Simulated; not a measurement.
# How much light BaTiO₃ reflects

BaTiO₃ (space group P4/mmm, No. 123), a = 4.000 Å and c = 4.018 Å. The program computed the response with r²SCAN, from independent transitions between the bands, on a mesh of 6 × 6 × 6 k-points, with Gaussian lines of 0.17 eV full width. The curve follows from the dielectric function for the field across the optic axis.

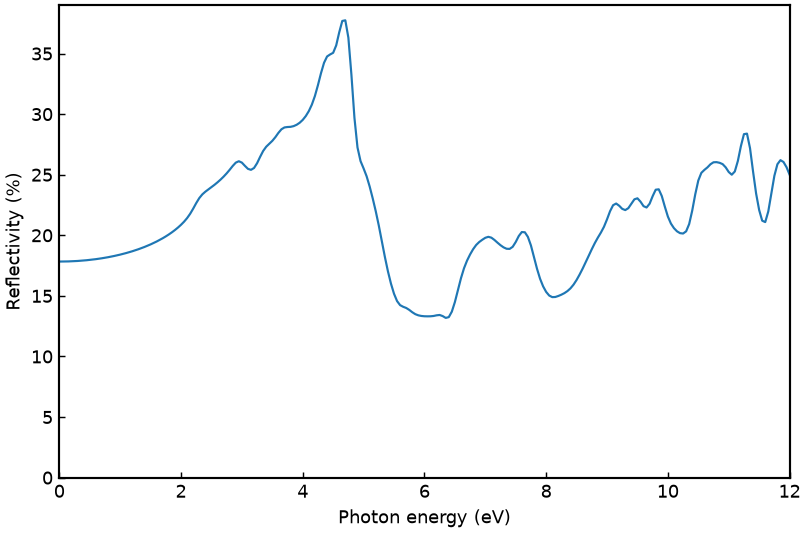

At normal incidence a surface in air reflects 18.4 % of light of 1.0 eV. In the range shown reflectivity peaks at 4.7 eV with 38 %.

Weak waves in the curves can still stem from the k-mesh. The attraction between electron and hole is left out; it would move strength to lower energies. Local fields are left out too. The gap of r²SCAN is as a rule too small: direct transitions that show just above it here may need more energy in the real crystal. Real tetragonal BaTiO₃ is polar, with its small metal atom off the centre; this cell keeps that atom in the centre.

Measured cost: 24 s on 4 threads of Intel Xeon Platinum 8488C (Sapphire Rapids), shared host (SCF and optical response, r2SCAN, BaTiO3, 5 atoms, k-mesh 6×6×6, cutoff 500 eV, dense mesh 6×6×6).
